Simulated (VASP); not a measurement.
```xyz
10
Lattice="2.9864 0.0000 0.0000 0.0000 2.9864 0.0000 0.0000 0.0000 11.6603" Properties=species:S:1:pos:R:3 pbc="T T T"
Ni    0.0000    0.0000    0.0000
Ni    1.4932    1.4932    5.8302
V     0.0000    0.0000    3.8880
V     1.4932    1.4932    9.7182
V     0.0000    0.0000    7.7723
V     1.4932    1.4932    1.9421
N     0.0000    0.0000    9.7986
N     1.4932    1.4932    3.9685
N     0.0000    0.0000    1.8617
N     1.4932    1.4932    7.6919
```

Space group I4/mmm; a structure from a database of computed crystals, not necessarily the ambient phase; changed on purpose from its base cell (strain = 0.04); not relaxed (largest force 0.3 eV/Å); computed pressure about −17 GPa in this cell; spin-polarised.

Level of theory: Kohn-Sham DFT of a periodic cell, PBE, VASP PAW PBE potentials, recommended (VASP 6.6.1).

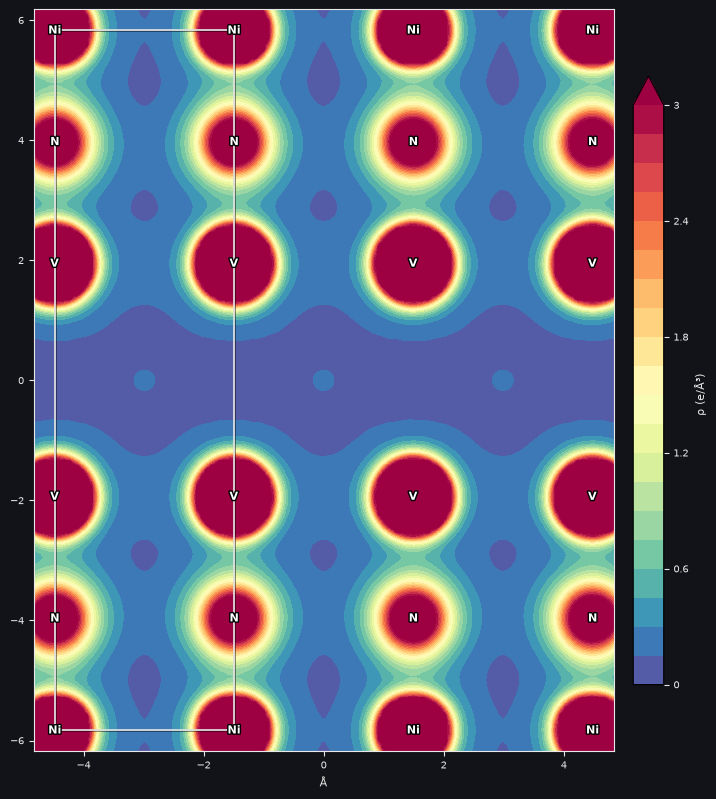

V2NiN2. Valence pseudo-density on the (010) plane of the conventional cell.

**What do the fields say about this system?**

Atoms in the plane: Ni, V and N.
Ni–N (1.86 Å): ρ is about 0.75 e/Å³ halfway.
V–N (2.03 Å): the density is about 0.65 e/Å³ at the midpoint.
Between the atoms the lowest density in this plane is 0.1 e/Å³.

Run time: the PBE single point behind this (5 atoms in its input) took 11 min of wall time on one MPI rank of Intel Xeon 6975P-C (Granite Rapids). Command: `mpirun -np 1 vasp_std > vasp.out`. The host was shared, so the time is rough.
